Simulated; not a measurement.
# PH+ (doublet): correlated methods under varied settings at distance P1–H2 = 1.122 Å

Aim: run PH+ (doublet) at one geometry under a spread of methods and options, and see what each costs and gives.

Method: the settings change from run to run; program: unnamed code, Gaussian basis.

27 further runs of the same task are left out: 1 for a known fault of the program, 20 that didn't finish, 6 set aside as unsound or not needed.

**1. The geometry**

The geometry derives from a PBE0/def2-TZVP stationary point (not a proven minimum). One bond is set to the value named and the two fragments are kept rigid.

2 atoms, charge 1, spin multiplicity 2.

Atoms are counted from 1 here; the program's logs count them from 0.

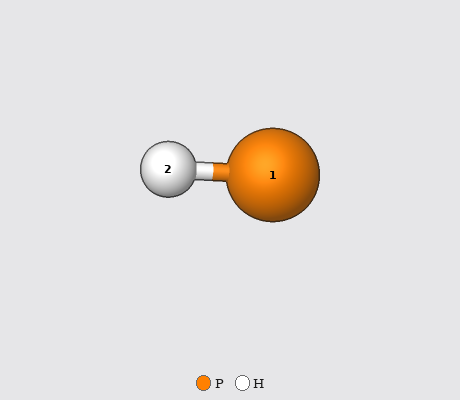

The geometry (phosphorus orange, hydrogen white); atoms are numbered from 1 in the order of the file.

**2. CCSDT on ROHF/6-31G**

Input file in.yaml:

```yaml
crystal:
  periodic: [false, false, false]
  atoms:
    - {symbol: P, position_ang: [0.000000, 0.000000, 0.000000]}
    - {symbol: H, position_ang: [0.000000, 0.000000, 1.122000]}
basis:
  gaussian: {orbitals: 6-31G}
total_charge: 1
magnetization: {spin_polarized: false, initial_magnetization: 1}
correlation: {method: ccsdt, electrons: valence, diis_vectors: 2}
accuracy: high
```

The run is started by

```console
$ dft run in.yaml --threads 1 --pin off --events-out ev --progress --plain --max-ram 2393MiB
```

Standard output, shortened:

```text
Functional definition: HF
  name "HF"
  cite "Fock, Z. Phys. 61, 126 (1930) doi:10.1007/BF01340294"
  parent pbe
[...]
280 factors; integrals over basis functions are off by at most 2.8e-9 eV
[...]
mean field -9274.03636406 eV, -340.8145502117 hartree, gradient 1.2e-8 eV, S^2 0.750000; 2 other end points of the search recorded, 0 dependent functions left out
[...]
5 core orbitals not correlated: weight in the atoms' cores, before any rotation towards them, 1.000 or more for the frozen orbitals, at most 0.000 for the correlated occupied ones
reference -9274.03636406 eV, -340.8145502117 hartree; 3, 2 occupied and 7, 8 virtual orbitals, 280 factors
second order -0.71639412 eV of doubles, -0.01339416 eV of singles
cycle   1  -0.94757416 eV  change   -2.2e-1 eV  update   4.3e-2
[...]
cycle  23  -1.08824454 eV  change  -3.1e-10 eV  update  3.1e-10
Total energy: -9275.12460861 eV, -340.8545424610 hartree
```

Run time: 0.72 s. Hardware: 1 thread of Arm Neoverse V1, shared host.

From the report: correlation -1.0882 eV; T1 0.010; largest double amplitude 0.10.

**3. CASSCF(5,5)/def2-TZVP**

Input file in.yaml:

```yaml
crystal:
  periodic: [false, false, false]
  atoms:
    - {symbol: P, position_ang: [0.000000, 0.000000, 0.000000]}
    - {symbol: H, position_ang: [0.000000, 0.000000, 1.122000]}
basis:
  gaussian: {orbitals: def2-TZVP}
total_charge: 1
magnetization: {spin_polarized: false, initial_magnetization: 1}
hamiltonian: {pseudopotentials: {relativity: scalar}}
correlation: {active_space: {window: {electrons: 5, orbitals: 5}}}
```

Same command.

Standard output:

```text
Functional definition: HF
  name "HF"
  cite "Fock, Z. Phys. 61, 126 (1930) doi:10.1007/BF01340294"
  parent pbe
  exchange = exact_x
  correlation = 0
260 factors; integrals over basis functions are off by at most 1.1e-3 eV
mean field evaluation 1: about -9295.3150 eV, gradient 8.7e0 eV
mean field evaluation 2: about -9295.3238 eV, gradient 8.7e0 eV
mean field evaluation 4: about -9295.5632 eV, gradient 3.9e-1 eV
mean field evaluation 8: about -9295.5640 eV, gradient 1.9e-3 eV
mean field evaluation 16: about -9295.5640 eV, gradient 4.8e-4 eV
mean field -9295.56396941 eV, -341.6056751162 hartree, gradient 2.5e-6 eV, S^2 0.750000; 2 other end points of the search recorded, 0 dependent functions left out
reference -9295.56396941 eV, -341.6056751162 hartree; 8, 7 occupied and 35, 36 virtual orbitals, 260 factors
state -9296.56119783 eV, -341.6423225847 hartree
Total energy: -9296.56119783 eV, -341.6423225847 hartree
Relativity: scalar
```

Wall time 0.54 s (1 thread of Arm Neoverse V1, shared host).

From the report: 100 determinants; active occupations 2.00, 1.92, 1.00, 0.06, 0.02.

**4. BCCD on UHF/cc-pVTZ**

Input file in.yaml:

```yaml
crystal:
  periodic: [false, false, false]
  atoms:
    - {symbol: P, position_ang: [0.000000, 0.000000, 0.000000]}
    - {symbol: H, position_ang: [0.000000, 0.000000, 1.122000]}
basis:
  gaussian: {orbitals: cc-pVTZ}
total_charge: 1
magnetization: {spin_polarized: true, initial_magnetization: 1}
correlation: {method: bccd, electrons: outside_noble_gas, diis_vectors: 4}
output: {forces: true}
```

Same command.

Standard output, shortened:

```text
Functional definition: HF
  name "HF"
  cite "Fock, Z. Phys. 61, 126 (1930) doi:10.1007/BF01340294"
  parent pbe
[...]
267 factors; integrals over basis functions are off by at most 1.0e-3 eV
[...]
mean field -9275.92210355 eV, -340.8838498596 hartree, gradient 1.5e-6 eV, S^2 0.831006; 9 other end points of the search recorded, 0 dependent functions left out
determinant -9275.92210355 eV, -340.8838498596 hartree, with singles and doubles -9279.06172632 eV, -340.9992288683 hartree
determinant -9273.25977630 eV, -340.7860111378 hartree, with singles and doubles -9276.45444398 eV, -340.9034130094 hartree
determinant -9273.01583202 eV, -340.7770463508 hartree, with singles and doubles -9276.27513048 eV, -340.8968233602 hartree
5 core orbitals not correlated: weight in the atoms' cores, before any rotation towards them, 1.000 or more for the frozen orbitals, at most 0.000 for the correlated occupied ones
reference -9275.92210355 eV, -340.8838498596 hartree; 3, 2 occupied and 40, 41 virtual orbitals, 267 factors
second order -2.36250949 eV of doubles, -0.00000000 eV of singles
cycle   1  -3.09201584 eV  change   -2.7e-1 eV  update   2.1e-2
[...]
cycle  21  -3.09016618 eV  change   -2.5e-8 eV  update   1.4e-7
[...]
Total energy: -9279.01226973 eV, -340.9974113720 hartree
Atom 0 at     0.000000     0.000000     0.000000 Å, force    -0.000000    -0.000000   -13.897940 eV/Å
Atom 1 at     0.000000     0.000000     1.122000 Å, force     0.000000     0.000000    13.897940 eV/Å
Dipole moment:     0.000000     0.000091     0.150303 e Å
```

It took 2.7 s on 1 thread of Arm Neoverse V1, shared host.

From the report: ⟨S²⟩ of the determinant 0.831 (pure doublet: 0.75); correlation -3.0902 eV; largest double amplitude 0.09.

**5. CCSD(T)/cc-pVTZ**

Input file in.yaml:

```yaml
crystal:
  periodic: [false, false, false]
  atoms:
    - {symbol: P, position_ang: [0.000000, 0.000000, 0.000000]}
    - {symbol: H, position_ang: [0.000000, 0.000000, 1.122000]}
basis:
  gaussian: {orbitals: cc-pVTZ}
total_charge: 1
magnetization: {spin_polarized: false, initial_magnetization: 1}
hamiltonian: {xc: {name: B3LYP}}
correlation: {method: ccsd_t, electrons: all}
output: {forces: true}
```

Same command.

Standard output, shortened:

```text
Functional definition: B3LYP
  name "B3LYP"
  cite "Stephens, Devlin, Chabalowski & Frisch, J. Phys. Chem. 98, 11623 (1994) doi:10.1021/j100096a001"
  cite "Becke, Phys. Rev. A 38, 3098 (1988) doi:10.1103/PhysRevA.38.3098"
  cite "Lee, Yang & Parr, Phys. Rev. B 37, 785 (1988) doi:10.1103/PhysRevB.37.785"
  cite "Vosko, Wilk & Nusair, Can. J. Phys. 58, 1200 (1980) doi:10.1139/p80-159"
[...]
267 factors; integrals over basis functions are off by at most 1.0e-3 eV
[...]
mean field -9291.95228349 eV, -341.4729481066 hartree, gradient 6.1e-6 eV, S^2 0.750000; 0 other end points of the search recorded, 0 dependent functions left out
[...]
reference -9275.60787141 eV, -340.8723020413 hartree; 8, 7 occupied and 40, 41 virtual orbitals, 267 factors
second order -3.73869757 eV of doubles, -0.22625721 eV of singles
cycle   1  -4.34148081 eV  change   -3.8e-1 eV  update   4.9e-2
[...]
cycle  10  -4.52285224 eV  change   -1.1e-6 eV  update   9.5e-7
perturbative correction -0.11171266 eV, -0.0041053647 hartree
[...]
Total energy: -9280.24243631 eV, -341.0426191600 hartree
Atom 0 at     0.000000     0.000000     0.000000 Å, force     0.000000     0.000000   -13.810735 eV/Å
Atom 1 at     0.000000     0.000000     1.122000 Å, force    -0.000000    -0.000000    13.810735 eV/Å
Dipole moment:    -0.000000     0.000000     0.147543 e Å
```

Wall time 7 s (1 thread of Arm Neoverse V1, shared host).

From the report: correlation -4.6346 eV; T1 0.012; largest double amplitude 0.09. The orbitals are Kohn-Sham ones, so correlation energy and T1 don't compare with those on Hartree-Fock orbitals.

**6. CCSDT(Q)/B/cc-pVTZ**

Input file in.yaml:

```yaml
crystal:
  periodic: [false, false, false]
  atoms:
    - {symbol: P, position_ang: [0.000000, 0.000000, 0.000000]}
    - {symbol: H, position_ang: [0.000000, 0.000000, 1.122000]}
basis:
  gaussian: {orbitals: cc-pVTZ}
total_charge: 1
magnetization: {spin_polarized: true, initial_magnetization: 1}
hamiltonian: {xc: {name: r2SCAN}, pseudopotentials: {relativity: scalar}}
correlation: {method: ccsdt_q_b, electrons: valence}
accuracy: high
```

The command is unchanged.

Standard output, shortened:

```text
Functional definition: r2SCAN
  name "r2SCAN"
  cite "Furness, Kaplan, Ning, Perdew & Sun, J. Phys. Chem. Lett. 11, 8208 (2020) doi:10.1021/acs.jpclett.0c02405"
  cite "Furness, Kaplan, Ning, Perdew & Sun, J. Phys. Chem. Lett. 11, 9248 (2020) doi:10.1021/acs.jpclett.0c03077"
  parent r2scan
[...]
611 factors; integrals over basis functions are off by at most 3.9e-9 eV
[...]
mean field -9310.27326959 eV, -342.1462319277 hartree, gradient 5.6e-8 eV, S^2 0.758566; 4 other end points of the search recorded, 0 dependent functions left out
5 core orbitals not correlated: weight in the atoms' cores, before any rotation towards them, 1.000 or more for the frozen orbitals, at most 0.000 for the correlated occupied ones
reference -9295.65988319 eV, -341.6091998826 hartree; 3, 2 occupied and 40, 41 virtual orbitals, 611 factors
second order -2.48701129 eV of doubles, -0.05021861 eV of singles
cycle   1  -2.96853709 eV  change   -4.3e-1 eV  update   5.5e-2
[...]
cycle  21  -3.26229944 eV  change   4.5e-10 eV  update  4.6e-10
perturbative correction -0.00171704 eV, -0.0000631001 hartree
Total energy: -9298.92389967 eV, -341.7291502760 hartree
Relativity: scalar
```

It took 20 s on 1 thread of Arm Neoverse V1, shared host.

From the report: ⟨S²⟩ of the determinant 0.759 (pure doublet: 0.75); correlation -3.2640 eV; T1 0.009; largest double amplitude 0.10. The orbitals are Kohn-Sham ones, so correlation energy and T1 don't compare with those on Hartree-Fock orbitals.

**7. All runs side by side**

Where basis and cores are those of an earlier FCI/cc-pVTZ run (-9279.1121 eV), and the state is the same kind, the miss against it is given.

| level | correlated | functions | energy (eV) | from FCI (meV) | time |
| --- | --- | --- | --- | --- | --- |
| CCSDT on ROHF/6-31G | valence | 15 | -9275.1246 |  | 0.72 s |
| CASSCF(5,5)/def2-TZVP (relativity set) |  | 43 | -9296.5612 |  | 0.54 s |
| BCCD on UHF/cc-pVTZ | outside noble gas | 48 | -9279.0123 | 99.8 | 2.7 s |
| CCSD(T)/cc-pVTZ (on B3LYP orbitals) | all | 48 | -9280.2424 |  | 7 s |
| CCSDT(Q)/B/cc-pVTZ (on r2SCAN orbitals, relativity set) | valence | 48 | -9298.9239 |  | 20 s |

**8. What came out**

| quantity | value |
| --- | --- |
| runs | 5 |
| quickest | CASSCF(5,5)/def2-TZVP (relativity set), 0.54 s |
| slowest | CCSDT(Q)/B/cc-pVTZ (on r2SCAN orbitals, relativity set), 20 s |

**Reading.** Total energies in different bases, with other cores or another treatment of relativity can't be set against each other. CCSDT(Q)/B/cc-pVTZ (on r2SCAN orbitals, relativity set) took 37 times as long as CASSCF(5,5)/def2-TZVP (relativity set); the jobs differ in more than the method.
